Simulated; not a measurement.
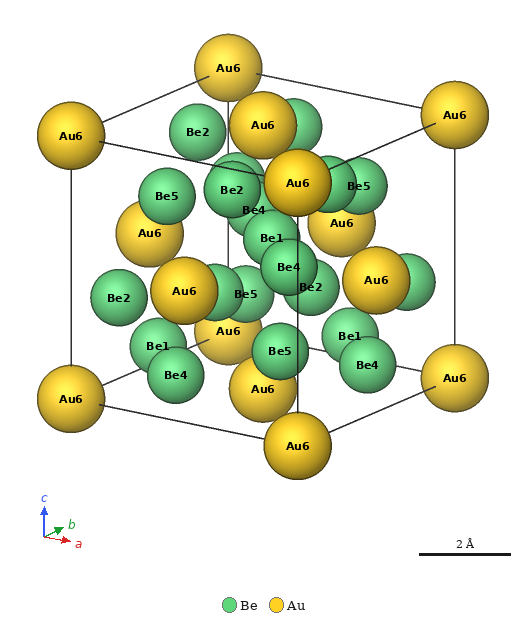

The input geometry (spheres-only view of the cell 4 times as large as that of the calculation, set on its symmetry axes, seen at an oblique angle; atoms are numbered from 1 in the order of the input). An atom can appear more than once, as a periodic image.

Geometry relaxation, with input and output: Be5Au

System: Be5Au (6 atoms in the cell).
Method: DFT r2SCAN, scalar-relativistic, plane waves, PAW, no spin polarisation.

The structure derives from an entry of the Crystallography Open Database. It belongs to a series of runs on one base structure; here: the database's cell, atoms relaxed. Figures and captions count atoms from 1; the log counts them from 0 in places.

### Input file
```yaml
crystal:
  lattice:
    - [0.0, 3.0485, 3.0485]
    - [3.0485, 0.0, 3.0485]
    - [3.0485, 3.0485, 0.0]
  atoms:
    - { symbol: Be, position: [0.625, 0.625, 0.625] }
    - { symbol: Be, position: [0.125, 0.625, 0.625] }
    - { symbol: Be, position: [0.625, 0.625, 0.125] }
    - { symbol: Be, position: [0.625, 0.125, 0.625] }
    - { symbol: Be, position: [0.25, 0.25, 0.25] }
    - { symbol: Au, position: [0.0, 0.0, 0.0] }
basis:
  ecutwfc: 500
kpoints:
  mp_grid: { grid: [10, 10, 10] }
hamiltonian:
  xc: r2scan
scf:
  occupations: { method: gaussian, width: 0.1 }
output:
  forces: true
  stress: true
  eigenvalues: true
  write_density: true
  write_potential: true
  elf: true
  volumetric_format: npy
relax:
  adjacent_minimum: "off"
  f_tol: 0.01
  max_steps: 40
```

Hardware: 1 thread of Arm Neoverse V1, 24 GiB of memory available, shared host.

Launched with:
```bash
dft run input.yaml --threads 1 --pin off --max-ram 2560MiB --backend cpu --events-out ev --progress --plain --runs-dir out
```

### Log
```
Warning: output.stress: scf.convergence.dr2_threshold = 1e-7 eV (the SCF's general default) is looser than the 6e-10 eV advised for a printed stress (1e-10 eV for each atom of the cell: 6). What an SCF threshold leaves in a stress goes as its square root, and in the free energy as the threshold itself, and one threshold admits the most on a small cell: of the crystals measured, under no hybrid functional and no lock of the moments, on runs that ended without the residual-converged pass, on stresses that held no estimate of that error, the worst erred by over 100 MPa in a component at 1e-7 eV an atom and by under 5 at 1e-10. Every solve of this run answers to scf.convergence.dr2_threshold, and the tensor of one is reported: a single SCF on the reported geometry and on this run's grids (its basis.xc_grid and basis.ecutrho_ratio typed), with scf.convergence.dr2_threshold at 6e-10 eV or tighter, prints it and tightens no other solve. Else set scf.convergence.dr2_threshold to 6e-10 eV or tighter. The threshold is an SCF's pass mark: one that does not reach it within its budget of iterations ends unconverged, or closes short of it on a stop that the run arms, and scf.convergence.dr2_threshold's page says what that costs each kind of run
Engine: dft, aarch64-unknown-linux-gnu
Pseudopotentials: kind: paw
Pseudopotential: Be, paw, valence charge 2, recommended cutoff 500 eV (meta_gga), Be.paw
Pseudopotential: Au, paw, valence charge 19, recommended cutoff 500 eV (meta_gga), Au.paw
Functional definition: r2SCAN
  parameter k0 = 0.174
  parameter k1 = 0.065
  parameter a1 = 4.9479
  exchange = r2scan_x(k0 = k0, k1 = k1, a1 = a1)
  correlation = r2scan_c
Crystal: 6 atoms, lattice volume = 56.662 Å³
Basis set: ecut = 500 eV, 1459 PW (Γ), exchange–correlation on 128×128×128 points (64 copies of the dense FFT grid, shifted against one another)
Bands: 21, of which v1, the nominal top of the filled ones, is band 15 counted from 1 (14 counted from 0)
Symmetry: 24 space group operations
Space group: F-43m (ITA 216), of the structure as read, at distance tolerance 3.8e-5 Å
k-points: 47 of 1000 (time reversal used)
Non-local potential: Be, projectors of the file, l = 0: 2, l = 1: 2, l = 2: 1
Non-local potential: Au, projectors of the file, l = 0: 3, l = 1: 2, l = 2: 2, l = 3: 1
PAW form: soft (Blöchl's): semilocal exchange-correlation on the pseudo side does not see the compensation charge
PAW frozen core: Be, regenerated for the run's functional (the file was generated under x = pbe(κ = 0.804, μ = 0.2195149727645171), c = pbe(β = 0.06672455060314922))
PAW frozen core: Au, regenerated for the run's functional (the file was generated under x = pbe(κ = 0.804, μ = 0.2195149727645171), c = pbe(β = 0.06672455060314922))
PAW one-centre angular grid: Be, 302 points (default); XC on 255 of its mesh's 2635 points in the sphere
PAW one-centre angular grid: Au, 590 points (default); XC on 160 Gauss nodes
Initial density: superposition of atomic densities (neutral atoms: chi_scale 0, normalization atom), corrected by the library's trained network
Initial wavefunctions: pseudopotential atomic-orbital guess
Functional: x = r2scan, c = r2scan; τ floored in thin density (d = 2e-4 eV/Å³)
SCF iter   1: F=—  HF=-13630.692559 eV  |F-HF|=—  |Δ(HF+E_count)|=         —  Δρ=8.87e-3  dr2=7.19e-2  dr2_τ=1.43e-1  ethr=1.77e-3  ⟨swp⟩=6.0  Hψ=4752  notcnv=0
preconditioner: auto → none  [insulator: Δε(μ)=0.112 eV  Ē_g=10.833 eV  σ=0.100 eV  W_gap=0.51  n_scr=14 (ndim 8)  ℏωp=22.6 eV  f_vac=0.000  D(μ)=1.08/eV (n_scr^D=8)  ε∞_Penn≈5.4]
SCF iter   2: F=—  HF=-13630.741869 eV  |F-HF|=—  |Δ(HF+E_count)|=   4.93e-2  Δρ=8.05e-3  dr2=4.83e-2  dr2_τ=9.17e-3  ethr=2.48e-4  ⟨swp⟩=2.0  Hψ=2087  notcnv=0  defer=75
SCF iter   3: F=—  HF=-13630.730955 eV  |F-HF|=—  |Δ(HF+E_count)|=   1.09e-2  Δρ=2.09e-3  dr2=1.51e-3  dr2_τ=6.34e-5  ethr=1.66e-4  ⟨swp⟩=2.1  Hψ=1385  notcnv=0  defer=75
SCF iter   4: F=—  HF=-13630.731304 eV  |F-HF|=—  |Δ(HF+E_count)|=   3.49e-4  Δρ=7.39e-4  dr2=5.51e-4  dr2_τ=1.36e-5  ethr=5.22e-6  ⟨swp⟩=2.0  Hψ=1403  notcnv=0  defer=75
SCF iter   5: F=—  HF=-13630.731135 eV  |F-HF|=—  |Δ(HF+E_count)|=   1.70e-4  Δρ=2.52e-4  dr2=3.94e-5  dr2_τ=1.26e-6  ethr=1.90e-6  ⟨swp⟩=2.2  Hψ=1199  notcnv=0  defer=75
SCF iter   6: F=-13630.731124 eV  HF=-13630.731124 eV  |F-HF|=9.50e-8  |Δ(HF+E_count)|=   1.05e-5  Δρ=4.80e-5  dr2=7.45e-7  dr2_τ=1.78e-7  ethr=8.62e-9  ⟨swp⟩=11.1  Hψ=7371  notcnv=0
SCF 1 converged in 6 iterations: F = -13630.731124 eV  dr2 = 7.45e-7
  greatest PAW one-centre occupation: 1.003 electrons in one spin orbital (limit 2), on the Au atom at site 5 (counted from 0), in its partial waves of l = 0
relax step   1: F+E_penalty+E_count = -13630.73112389 eV  Δ(F+E_penalty+E_count) = +0.000e0 eV  max|allowed force component| = 3.791e-2 eV/Å  Δτ_max = 0.0000 Å  (6 SCF iters, dr2 threshold 2.50e-6 eV, accepted)
Initial density: handed on by an earlier stage of this run
Initial wavefunctions: those handed on with the density
iter 1 solved again at ethr=5.44e-7 eV; its pass at ethr=3.10e-3 eV (dr2=1.58e-4 eV) is discarded
SCF iter   1: F=—  HF=-13630.731525 eV  |F-HF|=—  |Δ(HF+E_count)|=         —  Δρ=3.54e-4  dr2=1.57e-4  dr2_τ=5.72e-6  ethr=5.44e-7  ⟨swp⟩=2.0  Hψ=3207  notcnv=0
preconditioner: auto → Kerker (q_TF=auto, 2.440 Å⁻¹)  [metal: Δε(μ)=0.102 eV  Ē_g=10.772 eV  σ=0.100 eV  W_gap=0.45  n_scr=14 (ndim 8)  ℏωp=22.6 eV  f_vac=0.000  D(μ)=1.12/eV (n_scr^D=8)]
SCF iter   2: F=—  HF=-13630.731496 eV  |F-HF|=—  |Δ(HF+E_count)|=   2.94e-5  Δρ=2.29e-4  dr2=6.86e-5  dr2_τ=1.84e-7  ethr=5.41e-7  ⟨swp⟩=1.0  Hψ=911  notcnv=0
SCF iter   3: F=—  HF=-13630.731462 eV  |F-HF|=—  |Δ(HF+E_count)|=   3.37e-5  Δρ=1.70e-5  dr2=8.73e-8  dr2_τ=3.16e-8  ethr=3.45e-10  ⟨swp⟩=11.1  Hψ=7229  notcnv=0
SCF iter   4: F=-13630.731462 eV  HF=-13630.731462 eV  |F-HF|=8.25e-9  |Δ(HF+E_count)|=   6.92e-8  Δρ=5.09e-6  dr2=1.58e-8  dr2_τ=3.03e-9  ethr=3.01e-10  ⟨swp⟩=5.9  Hψ=5536  notcnv=0
SCF 2 converged in 4 iterations: F = -13630.731462 eV  dr2 = 1.58e-8
relax step   2: F+E_penalty+E_count = -13630.73146205 eV  Δ(F+E_penalty+E_count) = -3.382e-4 eV  max|allowed force component| = 1.354e-2 eV/Å  Δτ_max = 0.0019 Å  (4 SCF iters, accepted)
SCF iter   1: F=—  HF=-13630.731532 eV  |F-HF|=—  |Δ(HF+E_count)|=         —  Δρ=1.98e-4  dr2=5.08e-5  dr2_τ=1.74e-6  ethr=1.67e-6  ⟨swp⟩=2.0  Hψ=2236  notcnv=0
preconditioner: auto → Kerker (q_TF=auto, 2.440 Å⁻¹)  [metal: Δε(μ)=0.102 eV  Ē_g=10.771 eV  σ=0.100 eV  W_gap=0.45  n_scr=14 (ndim 8)  ℏωp=22.6 eV  f_vac=0.000  D(μ)=1.12/eV (n_scr^D=8)]
SCF iter   2: F=—  HF=-13630.731520 eV  |F-HF|=—  |Δ(HF+E_count)|=   1.27e-5  Δρ=1.29e-4  dr2=2.22e-5  dr2_τ=4.37e-8  ethr=1.75e-7  ⟨swp⟩=1.0  Hψ=1363  notcnv=0
SCF iter   3: F=-13630.731511 eV  HF=-13630.731511 eV  |F-HF|=1.22e-8  |Δ(HF+E_count)|=   8.96e-6  Δρ=9.31e-6  dr2=2.97e-8  dr2_τ=1.35e-8  ethr=3.45e-10  ⟨swp⟩=10.0  Hψ=6702  notcnv=0
SCF 3 converged in 3 iterations: F = -13630.731511 eV  dr2 = 2.97e-8
relax step   3: F+E_penalty+E_count = -13630.73151060 eV  Δ(F+E_penalty+E_count) = -4.855e-5 eV  max|allowed force component| = 8.720e-5 eV/Å  Δτ_max = 0.0010 Å  (3 SCF iters, accepted)
iter 1 solved again at ethr=1.02e-10 eV; its pass at ethr=3.10e-3 eV (dr2=2.97e-8 eV) is discarded
SCF iter   1: F=—  HF=-13630.731511 eV  |F-HF|=—  |Δ(HF+E_count)|=         —  Δρ=9.31e-6  dr2=2.97e-8  dr2_τ=1.35e-8  ethr=1.02e-10  ⟨swp⟩=1.0  Hψ=4304  notcnv=0
preconditioner: auto → Kerker (q_TF=auto, 2.440 Å⁻¹)  [metal: Δε(μ)=0.101 eV  Ē_g=10.771 eV  σ=0.100 eV  W_gap=0.45  n_scr=14 (ndim 8)  ℏωp=22.6 eV  f_vac=0.000  D(μ)=1.12/eV (n_scr^D=8)]
SCF iter   2: F=-13630.731511 eV  HF=-13630.731511 eV  |F-HF|=3.22e-9  |Δ(HF+E_count)|=   1.49e-8  Δρ=4.99e-6  dr2=9.14e-9  dr2_τ=8.97e-10  ethr=1.02e-10  ⟨swp⟩=6.9  Hψ=4564  notcnv=0
SCF 4 converged in 2 iterations: F = -13630.731511 eV  dr2 = 9.14e-9
```

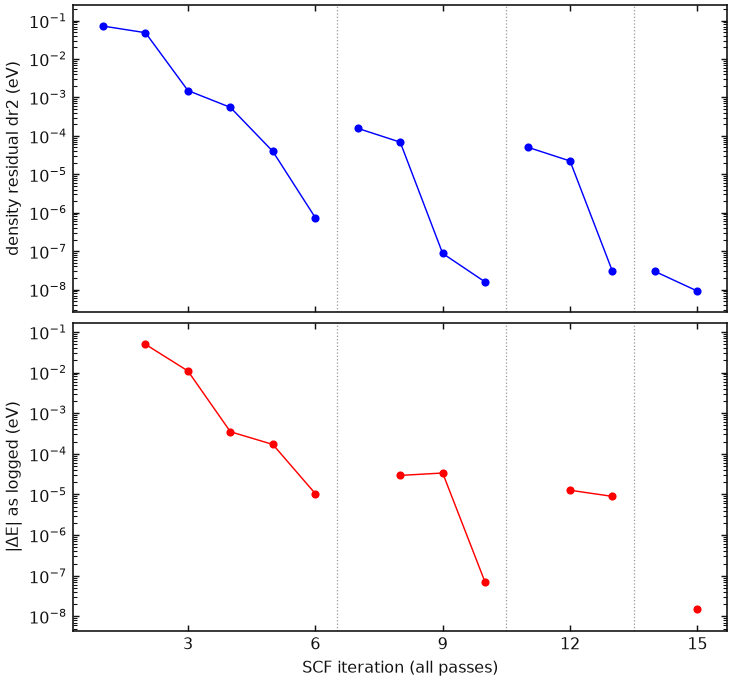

Convergence of the self-consistent field: density residual dr2 and size of the energy change against the SCF iteration. Dotted lines part the SCF passes that the log prints in full.

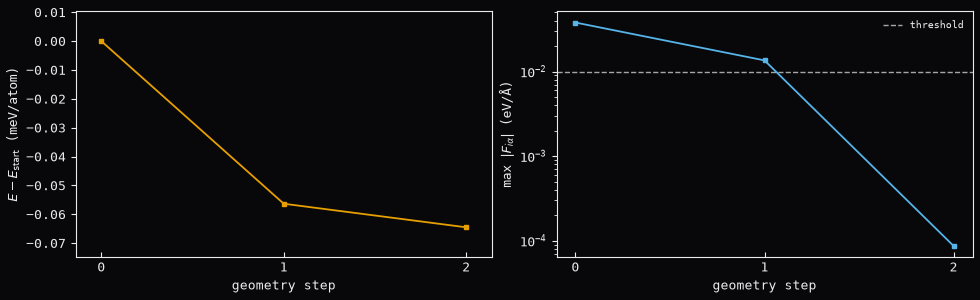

Progress of the relaxation, step by step (the first geometry is step 0 here and step 1 in the log). No atom moves by more than 0.005 Å. The cell doesn't change. Distances before and after: Be1–Be2 2.156 → 2.160 Å. The space group stays F-43m (No. 216). Over 2 geometry steps the energy falls by 0.1 meV per atom. The largest force component goes from 0.038 to under 0.0001 eV/Å. (Atoms are counted from 1 in the order of the input.)

```
SCF converged after 2 iterations
Free energy (F): -13630.731511 eV
Harris-Foulkes:  -13630.731511 eV  (|F-HF|=3.22e-9)
Internal energy: -13630.725892 eV  (E = F + TS)
E sigma→0 (E₀):  -13630.728701 eV
Entropy (-TS):   -0.005619 eV (-0.936 meV/atom)
Fermi energy:    12.815964 eV
--- Per-component energies (eV) ---
  E_band       = -348.434546
  E_kinetic    = 705.127589
  E_local      = -2790.797404  (includes V_loc(G=0)·N_el)
  E_nonlocal   = 91.568516
  E_hartree    = 1208.850032
  E_xc         = -314.086073
  E_vxc        = -421.669290  (∫ρ·V_xc dr)
  E_paw        = -10032.304736  (= ΣΔE_a)
  E_vpaw       = -376.755629  (= ΣTr[D̂ρ^β])
  E_aug_tail   = 0.000594  (compensation charges beyond the density's cutoff)
  E_vtau       = 26.391214  (kinetic-family band-sum trace: ∫τ·v_τ [+ j·A + Jᵃ·Aᵃ] dr)
  E_ewald      = -2498.847952
  E_core_change = -0.236459  (= ΣΔE_core)
  E_smearing   = -0.005619  (= −TS)
  E_closure    = -0.000000  (closes the sum)
  Σ components = -13630.731511   (vs F -13630.731511, Δ=0.00e0)
--- Forces (eV/Å), atoms counted from 1 ---
  atom   1  Be     0.00012252     0.00012252     0.00012252
  atom   2  Be     0.00012252    -0.00012252    -0.00012252
  atom   3  Be    -0.00012252    -0.00012252     0.00012252
  atom   4  Be    -0.00012252     0.00012252    -0.00012252
  atom   5  Be    -0.00000000    -0.00000000     0.00000000
  atom   6  Au     0.00000000     0.00000000     0.00000000
  max |Σ_I F_I| component: 2.99e-17 eV/Å
--- Stress (GPa, compression-positive) ---
        0.044094       0.000000      -0.000000
        0.000000       0.044094       0.000000
       -0.000000       0.000000       0.044094
  P = ⅓ Tr σ = 0.0441 GPa (0.441 kbar)
--- Band table (eV; the first three rows and the last of 47) ---
  k-point 0: bands = ["-97.3926", "-48.1864", "-48.1864", "-48.1864", "0.1593", "4.9385", "4.9385", "4.9385", "5.4515", "5.4515", "8.1988", "11.2730", "11.2730", "11.2730", "14.3408", "14.6473", "14.6473", "14.6473", "16.6873", "16.6873", "17.7269"]
  k-point 1: bands = ["-97.3926", "-48.1864", "-48.1864", "-48.1864", "0.2741", "4.8720", "4.9683", "4.9683", "5.4574", "5.4574", "8.1539", "10.5135", "11.2006", "11.2006", "14.4304", "14.4304", "14.4508", "15.2582", "16.5413", "16.5413", "17.7127"]
  k-point 2: bands = ["-97.3926", "-48.1867", "-48.1864", "-48.1864", "0.6132", "4.6797", "5.0198", "5.0198", "5.5120", "5.5120", "7.8634", "9.3890", "10.9493", "10.9493", "14.0234", "14.0234", "14.4644", "16.2111", "16.6930", "16.6930", "18.3290"]
  k-point 46: bands = ["-97.3926", "-48.1872", "-48.1870", "-48.1868", "3.5593", "4.0162", "4.4145", "4.4732", "5.8992", "6.0964", "6.5470", "6.9776", "7.5465", "11.0804", "11.6992", "15.2546", "15.6087", "18.4575", "19.8637", "20.1189", "20.7111"]
--- Relaxed structure (3 steps of the walk, 3 accepted, 0 SCFs on fresh bases) ---
  F+E_penalty+E_count = -13630.73151060 eV   max|allowed force component| = 8.720e-5 eV/Å
  atoms:
    - { symbol: Be, position: [0.6247217164402527, 0.6247217164402527, 0.6247217164402527] }
    - { symbol: Be, position: [0.12583485067924205, 0.6247217164402527, 0.6247217164402527] }
    - { symbol: Be, position: [0.6247217164402527, 0.6247217164402527, 0.12583485067924205] }
    - { symbol: Be, position: [0.6247217164402527, 0.12583485067924205, 0.6247217164402527] }
    - { symbol: Be, position: [0.25, 0.25, 0.25] }
    - { symbol: Au, position: [1.4818793019592807e-20, 1.4818793019593246e-20, -1.4818793019592873e-20] }
```

### Trajectory as extended XYZ (Å, eV, eV/Å), 3 frames, from step=1 to step=3
```
6
Lattice="0.0000 3.0485 3.0485 3.0485 0.0000 3.0485 3.0485 3.0485 0.0000" Properties=species:S:1:pos:R:3:forces:R:3 step=1 energy=-13630.73112
Be    3.8106    3.8106    3.8106   -0.0379  -0.0379  -0.0379
Be    3.8106    2.2864    2.2864   -0.0379   0.0379   0.0379
Be    2.2864    2.2864    3.8106    0.0379   0.0379  -0.0379
Be    2.2864    3.8106    2.2864    0.0379  -0.0379   0.0379
Be    1.5243    1.5243    1.5243    0.0000   0.0000   0.0000
Au    0.0000    0.0000    0.0000    0.0000   0.0000   0.0000
6
Lattice="0.0000 3.0485 3.0485 3.0485 0.0000 3.0485 3.0485 3.0485 0.0000" Properties=species:S:1:pos:R:3:forces:R:3 step=2 energy=-13630.73146
Be    3.8095    3.8095    3.8095   -0.0135  -0.0135  -0.0135
Be    3.8095    2.2875    2.2875   -0.0135   0.0135   0.0135
Be    2.2875    2.2875    3.8095    0.0135   0.0135  -0.0135
Be    2.2875    3.8095    2.2875    0.0135  -0.0135   0.0135
Be    1.5243    1.5243    1.5243    0.0000   0.0000   0.0000
Au    0.0000    0.0000    0.0000    0.0000   0.0000   0.0000
6
Lattice="0.0000 3.0485 3.0485 3.0485 0.0000 3.0485 3.0485 3.0485 0.0000" Properties=species:S:1:pos:R:3:forces:R:3 step=3 energy=-13630.73151
Be    3.8089    3.8089    3.8089    0.0001   0.0001   0.0001
Be    3.8089    2.2881    2.2881    0.0001  -0.0001  -0.0001
Be    2.2881    2.2881    3.8089   -0.0001  -0.0001   0.0001
Be    2.2881    3.8089    2.2881   -0.0001   0.0001  -0.0001
Be    1.5243    1.5243    1.5243    0.0000   0.0000   0.0000
Au    0.0000    0.0000    0.0000    0.0000   0.0000   0.0000
```

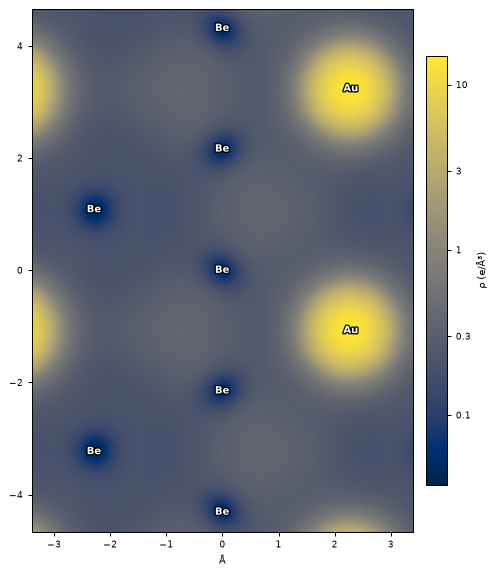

Valence charge density (pseudo) on the (101) plane of the conventional cell. Atoms in the plane: Be and Au. Be–Be (2.16 Å): ρ is about 0.3 e/Å³ halfway. Be–Au (2.53 Å): ρ at the midpoint is about 0.39 e/Å³. Away from the nuclei the density in this plane falls to 0.19 e/Å³ at its lowest. Core electrons are frozen (PAW), so the fields are smoothed inside the atomic spheres.

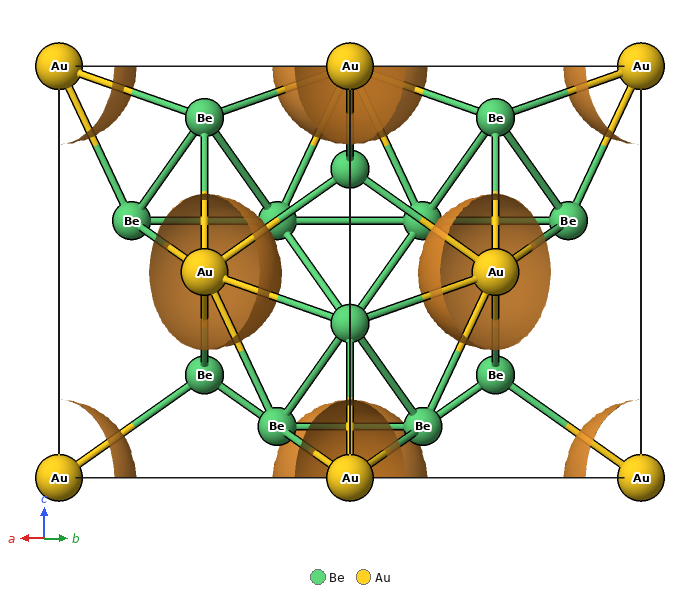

Isosurface of the valence pseudo-density at 0.5 e/Å³ (orange), seen along [110]. Sticks mark near contacts. The outline is the cell set on symmetry axes. At this value the density breaks into separate islands; it holds about 55 % of the electrons treated as valence (semicore included). It is pinched off along the Be–Be (2.15 Å), Be–Au (2.53 Å) and Be–Au (2.64 Å) contacts. On the grid the lowest density along these lines, outside the cores, is 0.3 e/Å³ (Be–Be, 2.15 Å), 0.26 e/Å³ (Be–Au, 2.53 Å) and 0.22 e/Å³ (Be–Au, 2.64 Å).

### Results in brief

```json
{"quantity": "outcome", "value": "converged"}
{"quantity": "space group (tolerance 0.01 Å)", "value": "F-43m (216)"}
{"quantity": "electrons treated", "value": "29"}
{"quantity": "free energy", "value": "−13630.7315 eV"}
{"quantity": "Fermi energy", "value": "12.816 eV"}
{"quantity": "gap on the k-point mesh", "value": "none (metallic)"}
{"quantity": "pressure", "value": "0.04 GPa"}
{"quantity": "final volume", "value": "56.66 Å³"}
{"quantity": "largest force (length of the vector) at the end", "value": "under 0.001 eV/Å"}
{"quantity": "final cell", "value": "a = 4.311 Å, b = 4.311 Å, c = 4.311 Å, α = 60.00°, β = 60.00°, γ = 60.00°"}
{"quantity": "wall time", "value": "58 s"}
{"quantity": "peak memory", "value": "0.53 GiB"}
```

### Notes

The program warns: the SCF threshold is looser than advised for the printed stress. Spin–orbit coupling is left out, which matters for Au.
